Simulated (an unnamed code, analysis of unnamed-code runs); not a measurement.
# Li6MgBr8 (Fm-3m): the host for defect calculations, part 3 of 3

Aim: the runs on the perfect crystal Li6MgBr8 (Fm-3m) that a defect calculation needs first.

unnamed code; plane-wave PAW DFT, LDA; relaxation of the host's cell and atoms (the session's first sound run).

So far: Starting point; Host cell relaxation; Primitive cell on a dense mesh; Self-consistent run; Defect free supercell relaxed from its symmetric sites.

### Step 6. Defect free supercell relaxed from displaced atoms

This step: plane-wave PAW DFT, LDA; relaxation of the defect-free supercell from random displacements, a test of the host's stability (unnamed code).

The input, pristine.rattled/input.yaml:

```yaml
crystal:
  lattice:
    - [10.6346367135, 0.0, 0.0]
    - [0.0, 10.6346367135, 0.0]
    - [0.0, 0.0, 10.6346367135]
  atoms:
    - { symbol: Li, position: [0.25, 0.0, 0.25] }
    - { symbol: Li, position: [0.25, 0.5, 0.75] }
    - { symbol: Li, position: [0.75, 0.0, 0.75] }
    - { symbol: Li, position: [0.75, 0.5, 0.25] }
    - { symbol: Li, position: [0.0, 0.25, 0.25] }
    - { symbol: Li, position: [0.0, 0.75, 0.75] }
    - { symbol: Li, position: [0.5, 0.25, 0.75] }
    - { symbol: Li, position: [0.5, 0.75, 0.25] }
    - { symbol: Li, position: [0.0, 0.25, 0.75] }
    - { symbol: Li, position: [0.0, 0.75, 0.25] }
    - { symbol: Li, position: [0.5, 0.25, 0.25] }
    - { symbol: Li, position: [0.5, 0.75, 0.75] }
    - { symbol: Li, position: [0.25, 0.0, 0.75] }
    - { symbol: Li, position: [0.25, 0.5, 0.25] }
    - { symbol: Li, position: [0.75, 0.0, 0.25] }
    - { symbol: Li, position: [0.75, 0.5, 0.75] }
    - { symbol: Li, position: [0.25, 0.25, 0.0] }
    - { symbol: Li, position: [0.25, 0.75, 0.5] }
    - { symbol: Li, position: [0.75, 0.25, 0.5] }
    - { symbol: Li, position: [0.75, 0.75, 0.0] }
    - { symbol: Li, position: [0.25, 0.25, 0.5] }
    - { symbol: Li, position: [0.25, 0.75, 0.0] }
    - { symbol: Li, position: [0.75, 0.25, 0.0] }
    - { symbol: Li, position: [0.75, 0.75, 0.5] }
    - { symbol: Mg, position: [0.0, 0.0, 0.0] }
    - { symbol: Mg, position: [0.0, 0.5, 0.5] }
    - { symbol: Mg, position: [0.5, 0.0, 0.5] }
    - { symbol: Mg, position: [0.5, 0.5, 0.0] }
    - { symbol: Br, position: [0.25, 0.25, 0.25] }
    - { symbol: Br, position: [0.25, 0.75, 0.75] }
    - { symbol: Br, position: [0.75, 0.25, 0.75] }
    - { symbol: Br, position: [0.75, 0.75, 0.25] }
    - { symbol: Br, position: [0.25, 0.25, 0.75] }
    - { symbol: Br, position: [0.25, 0.75, 0.25] }
    - { symbol: Br, position: [0.75, 0.25, 0.25] }
    - { symbol: Br, position: [0.75, 0.75, 0.75] }
    - { symbol: Br, position: [0.0, 0.2470068968, 0.0] }
    - { symbol: Br, position: [0.0, 0.7470068968, 0.5] }
    - { symbol: Br, position: [0.5, 0.2470068968, 0.5] }
    - { symbol: Br, position: [0.5, 0.7470068968, 0.0] }
    - { symbol: Br, position: [0.2529931032, 0.0, 0.5] }
    - { symbol: Br, position: [0.2529931032, 0.5, 0.0] }
    - { symbol: Br, position: [0.7529931032, 0.0, 0.0] }
    - { symbol: Br, position: [0.7529931032, 0.5, 0.5] }
    - { symbol: Br, position: [0.2470068968, 0.0, 0.0] }
    - { symbol: Br, position: [0.2470068968, 0.5, 0.5] }
    - { symbol: Br, position: [0.7470068968, 0.0, 0.5] }
    - { symbol: Br, position: [0.7470068968, 0.5, 0.0] }
    - { symbol: Br, position: [0.0, 0.0, 0.7529931032] }
    - { symbol: Br, position: [0.0, 0.5, 0.2529931032] }
    - { symbol: Br, position: [0.5, 0.0, 0.2529931032] }
    - { symbol: Br, position: [0.5, 0.5, 0.7529931032] }
    - { symbol: Br, position: [0.0, 0.0, 0.2470068968] }
    - { symbol: Br, position: [0.0, 0.5, 0.7470068968] }
    - { symbol: Br, position: [0.5, 0.0, 0.7470068968] }
    - { symbol: Br, position: [0.5, 0.5, 0.2470068968] }
    - { symbol: Br, position: [0.0, 0.2529931032, 0.5] }
    - { symbol: Br, position: [0.0, 0.7529931032, 0.0] }
    - { symbol: Br, position: [0.5, 0.2529931032, 0.0] }
    - { symbol: Br, position: [0.5, 0.7529931032, 0.5] }
basis:
  ecutwfc: 420
  xc_grid: 2
hamiltonian:
  xc: lda
kpoints:
  mp_grid: { grid: [1, 1, 1] }
scf:
  occupations: { method: fermi_dirac, width: 0.01 }
  max_iter: 80
output:
  forces: true
relax:
  f_tol: 0.01
  max_steps: 120
  random_displacement: { amplitude: 0.08, seed: 57 }
checkpoint:
  write: "../pristine.rattled.run"
  compress: false
  write_wavefunctions: false
  write_every: 100000
```

Started as:

```sh
$ dft run input.yaml --threads 4 --pin off --max-ram 7536MiB --backend cpu --events-out ev --progress --plain --runs-dir out
```

Numbers of over 12 decimals in the logs are rounded to 6 here.

Log:

```text
[...]
Crystal: 60 atoms, lattice volume = 1202.730 Å³
Basis set: ecut = 420 eV, 23583 PW (Γ), exchange–correlation on 144×144×144 points (8 copies of the dense FFT grid, shifted against one another)
Bands: 228, of which v1, the nominal top of the filled ones, is band 168 counted from 1 (167 counted from 0)
Symmetry: 1 space group operations
k-points: 1
[...]
SCF iter   1: F=—  HF=-98742.435559 eV  |F-HF|=—  |Δ(HF+E_count)|=         —  Δρ=5.01e-3  dr2=1.18e-1  ethr=1.77e-3  ⟨swp⟩=9.0  Hψ=1137  notcnv=0  defer=48
[...]
SCF iter   6: F=-98742.300777 eV  HF=-98742.300776 eV  |F-HF|=6.38e-8  |Δ(HF+E_count)|=   2.68e-7  Δρ=5.04e-6  dr2=2.57e-7  ethr=7.44e-10  ⟨swp⟩=4.0  Hψ=668  notcnv=0
SCF 1 converged in 6 iterations: F = -98742.300777 eV  dr2 = 2.57e-7
[...]
relax step   1: F+E_penalty+E_count = -98742.30077655 eV  Δ(F+E_penalty+E_count) = +0.000e0 eV  max|allowed force component| = 5.008e-1 eV/Å  Δτ_max = 0.0000 Å  (6 SCF iters, dr2 threshold 2.50e-6 eV, accepted)
[...]
relax step   2: F+E_penalty+E_count = -98742.44923764 eV  Δ(F+E_penalty+E_count) = -1.485e-1 eV  max|allowed force component| = 3.710e-1 eV/Å  Δτ_max = 0.1920 Å  (5 SCF iters, dr2 threshold 1.57e-5 eV, accepted)
relax step   3: F+E_penalty+E_count = -98742.81112962 eV  Δ(F+E_penalty+E_count) = -3.619e-1 eV  max|allowed force component| = 1.606e-2 eV/Å  Δτ_max = 0.1219 Å  (5 SCF iters, dr2 threshold 8.60e-6 eV, accepted)
relax step   4: F+E_penalty+E_count = -98742.81113095 eV  Δ(F+E_penalty+E_count) = -1.329e-6 eV  max|allowed force component| = 1.605e-2 eV/Å  Δτ_max = 0.0000 Å  (3 SCF iters, accepted)
SCF iter   1: F=—  HF=-98742.812964 eV  |F-HF|=—  |Δ(HF+E_count)|=         —  Δρ=6.18e-4  dr2=4.29e-3  ethr=9.41e-6  ⟨swp⟩=4.0  Hψ=385  notcnv=0  defer=54
[...]
SCF iter   5: F=-98742.812732 eV  HF=-98742.812732 eV  |F-HF|=1.98e-9  |Δ(HF+E_count)|=   1.17e-7  Δρ=1.05e-6  dr2=1.50e-8  ethr=2.98e-11  ⟨swp⟩=5.0  Hψ=792  notcnv=0
SCF 5 converged in 5 iterations: F = -98742.812732 eV  dr2 = 1.50e-8
relax step   5: F+E_penalty+E_count = -98742.81273206 eV  Δ(F+E_penalty+E_count) = -1.601e-3 eV  max|allowed force component| = 1.682e-3 eV/Å  Δτ_max = 0.0170 Å  (5 SCF iters, accepted)
SCF converged after 5 iterations
Free energy (F): -98742.812732 eV
[...]
Internal energy: -98742.812732 eV  (E = F + TS)
E sigma→0 (E₀):  -98742.812732 eV
Fermi energy:    5.152171 eV
[...]
--- Forces (eV/Å), atoms counted from 1 ---
  atom   1  Li    -0.00000033     0.00023537     0.00054493
  atom   2  Li    -0.00004053    -0.00017527     0.00028625
  atom   3  Li     0.00074720    -0.00062977     0.00052350
  atom   4  Li    -0.00056631     0.00012220     0.00031091
  atom   5  Li    -0.00071881     0.00079411    -0.00040131
  atom   6  Li     0.00002204    -0.00004273     0.00027895
  atom   7  Li    -0.00002669    -0.00013167     0.00000992
  atom   8  Li    -0.00070133     0.00077592     0.00089388
  atom   9  Li     0.00010886     0.00002186    -0.00033007
  atom  10  Li    -0.00086956     0.00074772    -0.00000902
  atom  11  Li    -0.00091979     0.00034766    -0.00022012
  atom  12  Li     0.00005142    -0.00045288     0.00058337
  atom  13  Li     0.00057819     0.00021803     0.00047072
  atom  14  Li    -0.00046973     0.00045373     0.00003009
  atom  15  Li    -0.00002337     0.00010131     0.00054276
  atom  16  Li     0.00027592    -0.00063588     0.00042042
  atom  17  Li     0.00041267    -0.00012956    -0.00168146
  atom  18  Li    -0.00005907    -0.00077537    -0.00050927
  atom  19  Li     0.00006879    -0.00004563    -0.00065224
  atom  20  Li    -0.00030537     0.00072099    -0.00006367
  atom  21  Li    -0.00025537    -0.00057006    -0.00142602
  atom  22  Li    -0.00091445    -0.00028313    -0.00098360
  atom  23  Li     0.00006957     0.00013429    -0.00106899
  atom  24  Li    -0.00061892    -0.00052424     0.00015225
  atom  25  Mg     0.00039966     0.00055717     0.00018231
  atom  26  Mg    -0.00039584    -0.00032713    -0.00016572
  atom  27  Mg     0.00014610     0.00042056    -0.00005810
  atom  28  Mg     0.00062257    -0.00056093     0.00016921
  atom  29  Br    -0.00019447     0.00014031    -0.00085144
  atom  30  Br     0.00013444     0.00015804    -0.00039464
  atom  31  Br     0.00017438    -0.00030159    -0.00023020
  atom  32  Br    -0.00009063    -0.00001263     0.00010391
  atom  33  Br     0.00030804     0.00006546    -0.00058709
  atom  34  Br    -0.00057840     0.00009039    -0.00042515
  atom  35  Br    -0.00054468    -0.00000344    -0.00049015
  atom  36  Br     0.00038425    -0.00024822     0.00013382
  atom  37  Br     0.00034082     0.00018944     0.00023411
  atom  38  Br    -0.00020378    -0.00002171    -0.00010716
  atom  39  Br     0.00016483     0.00068107     0.00015596
  atom  40  Br    -0.00020167     0.00016492     0.00064000
[...]
atom  49  Br     0.00057190     0.00011264     0.00004525
  atom  50  Br    -0.00025934     0.00025979    -0.00018666
  atom  51  Br     0.00018796    -0.00003119     0.00028023
  atom  52  Br     0.00045924    -0.00019142    -0.00011836
  atom  53  Br    -0.00018350     0.00034758     0.00020322
  atom  54  Br    -0.00000555     0.00006474     0.00010038
  atom  55  Br     0.00070650    -0.00067352     0.00052008
  atom  56  Br    -0.00037966     0.00014016     0.00031323
  atom  57  Br    -0.00011610    -0.00015220    -0.00020932
  atom  58  Br    -0.00014825     0.00021023     0.00009843
  atom  59  Br     0.00036293    -0.00007135     0.00006695
  atom  60  Br     0.00014538    -0.00000852     0.00062235
  max |Σ_I F_I| component: 4.23e-5 eV/Å
--- Relaxed structure (5 steps of the walk, 5 accepted, 0 SCFs on fresh bases) ---
  F+E_penalty+E_count = -98742.81273206 eV   max|allowed force component| = 1.682e-3 eV/Å
  atoms:
    - { symbol: Li, position: [0.250112, 1.0306543435790048e-5, 0.250766] }
    - { symbol: Li, position: [0.250039, 0.500095, 0.750862] }
    - { symbol: Li, position: [0.749940, 0.000151, 0.750785] }
    - { symbol: Li, position: [0.750221, 0.500017, 0.250765] }
    - { symbol: Li, position: [0.000217, 0.249892, 0.250974] }
    - { symbol: Li, position: [6.864332420615789e-5, 0.750072, 0.750811] }
    - { symbol: Li, position: [0.500041, 0.250083, 0.750873] }
    - { symbol: Li, position: [0.500238, 0.749961, 0.250736] }
    - { symbol: Li, position: [3.9065871284428746e-5, 0.250084, 0.750951] }
    - { symbol: Li, position: [0.000251, 0.749911, 0.250806] }
    - { symbol: Li, position: [0.500227, 0.249996, 0.250875] }
    - { symbol: Li, position: [0.500064, 0.750114, 0.750738] }
    - { symbol: Li, position: [0.249947, 7.096741608342711e-5, 0.750772] }
    - { symbol: Li, position: [0.250208, 0.499989, 0.250886] }
    - { symbol: Li, position: [0.750104, 1.1399341975194643e-5, 0.250771] }
    - { symbol: Li, position: [0.750013, 0.500151, 0.750751] }
    - { symbol: Li, position: [0.250007, 0.250091, 0.001094] }
    - { symbol: Li, position: [0.250133, 0.750165, 0.500921] }
    - { symbol: Li, position: [0.750101, 0.250094, 0.500963] }
    - { symbol: Li, position: [0.750159, 0.749953, 0.000813] }
    - { symbol: Li, position: [0.250133, 0.250150, 0.501087] }
    - { symbol: Li, position: [0.250197, 0.750123, 0.000954] }
    - { symbol: Li, position: [0.750039, 0.250020, 0.000985] }
    - { symbol: Li, position: [0.750184, 0.750134, 0.500799] }
    - { symbol: Mg, position: [1.714103256518515e-5, 5.511944123403537e-6, 0.000822] }
    - { symbol: Mg, position: [0.000136, 0.500070, 0.500859] }
    - { symbol: Mg, position: [0.500067, 4.065777050354805e-5, 0.500793] }
    - { symbol: Mg, position: [0.500026, 0.500060, 0.000812] }
    - { symbol: Br, position: [0.250136, 0.250030, 0.250958] }
    - { symbol: Br, position: [0.250073, 0.750087, 0.750877] }
    - { symbol: Br, position: [0.750039, 0.250103, 0.750886] }
    - { symbol: Br, position: [0.750161, 0.750024, 0.250807] }
    - { symbol: Br, position: [0.250036, 0.250074, 0.750951] }
    - { symbol: Br, position: [0.250181, 0.750031, 0.250870] }
    - { symbol: Br, position: [0.750162, 0.250028, 0.250907] }
    - { symbol: Br, position: [0.750051, 0.750092, 0.750805] }
    - { symbol: Br, position: [3.219953465629234e-5, 0.246677, 0.000901] }
    - { symbol: Br, position: [0.000139, 0.746730, 0.500828] }
    - { symbol: Br, position: [0.500095, 0.246701, 0.500848] }
    - { symbol: Br, position: [0.500115, 0.746713, 0.000787] }
    - { symbol: Br, position: [0.253411, 9.257601273404155e-5, 0.500803] }
    - { symbol: Br, position: [0.253378, 0.500083, 0.000872] }
    - { symbol: Br, position: [0.753366, 2.2999217569597922e-5, 0.000819] }
    - { symbol: Br, position: [0.753479, 0.500097, 0.500791] }
    - { symbol: Br, position: [0.246679, 7.967285100855656e-5, 0.000817] }
    - { symbol: Br, position: [0.246786, 0.500101, 0.500884] }
    - { symbol: Br, position: [0.746729, 6.828057732779712e-5, 0.500818] }
    - { symbol: Br, position: [0.746693, 0.500023, 0.000794] }
    - { symbol: Br, position: [-6.756211185562647e-6, 6.016733875422809e-5, 0.754168] }
    - { symbol: Br, position: [0.000173, 0.499990, 0.254199] }
    - { symbol: Br, position: [0.500103, 3.340156058657487e-5, 0.254134] }
    - { symbol: Br, position: [0.500021, 0.500073, 0.754160] }
    - { symbol: Br, position: [0.000101, -3.153968442294459e-5, 0.247485] }
    - { symbol: Br, position: [5.764797937967252e-5, 0.500083, 0.747512] }
    - { symbol: Br, position: [0.500002, 9.17646260517679e-5, 0.747452] }
    - { symbol: Br, position: [0.500153, 0.500024, 0.247473] }
    - { symbol: Br, position: [0.000113, 0.253407, 0.500923] }
    - { symbol: Br, position: [0.000108, 0.753355, 0.000818] }
    - { symbol: Br, position: [0.500037, 0.253397, 0.000865] }
    - { symbol: Br, position: [0.500108, 0.753398, 0.500784] }
```

Run time: 15 s. Hardware: 4 threads of Intel Xeon Platinum 8488C (Sapphire Rapids), shared host; peak memory 1.1 GiB.

The steps of the relaxation:

| step | energy less that of the first step (eV) | largest force component (eV/Å) |
| --- | --- | --- |
| 1 | 0.0000 | 0.5008 |
| 2 | -0.1485 | 0.3710 |
| 3 | -0.5104 | 0.0161 |
| 4 | -0.5104 | 0.0160 |
| 5 | -0.5120 | 0.0017 |

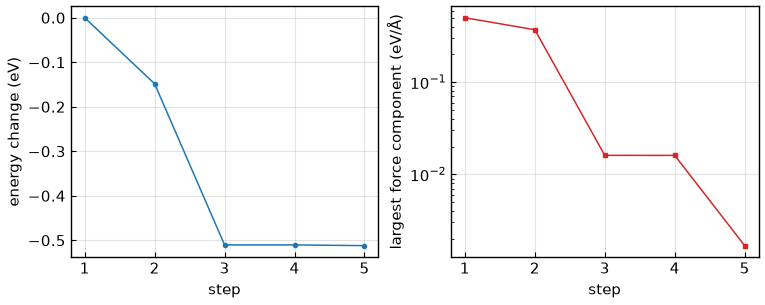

Energy and largest force along the relaxation.

The relaxation ends 8.5 meV an atom lower than the displaced start, with a largest force component of 0.0017 eV/Å.

### Step 7. Results

```yaml
primitive_cell_vectors_lengths: 7.520, 7.520, 7.520 Å
supercell_relaxed_in_its_symmetry_less_the_displaced_and_relaxed_one: 0.000 eV
energy_an_atom_at_the_zone_centre_alone_less_that_on_the_dense_mesh: 0.014 eV
```

Step 2: The cell shrank by 7.6 % in volume. Step 2: First to last step the energy falls by 0.168 eV, across changes of basis; the largest move, 0.027 Å, is that of Br14 and 5 other atoms alike. Step 6: The energy fell by 0.512 eV from the randomly displaced start; the atoms end within 0.005 Å of the sites as typed, once the mean shift is taken out. The displaced cell ends within 0.01 eV of the symmetric one relaxed in its symmetry, so no lower structure shows in this supercell. All at zero temperature.

[Logs are printed without paths, hosts, clocks, repeated set-up lines and the standing remarks that a program may print on its own settings, such as how far it seeks lower states.]

[Hosts, paths, dates, database ids (printed as entryN), source tags and the programs' standing remarks are cut or masked in the printed files.]

[Runs of the host that timed out are not shown.]

[For some hosts the program warned that the k-mesh of the response run may be too coarse for force constants and the static dielectric constant; such warnings are not always shown.]
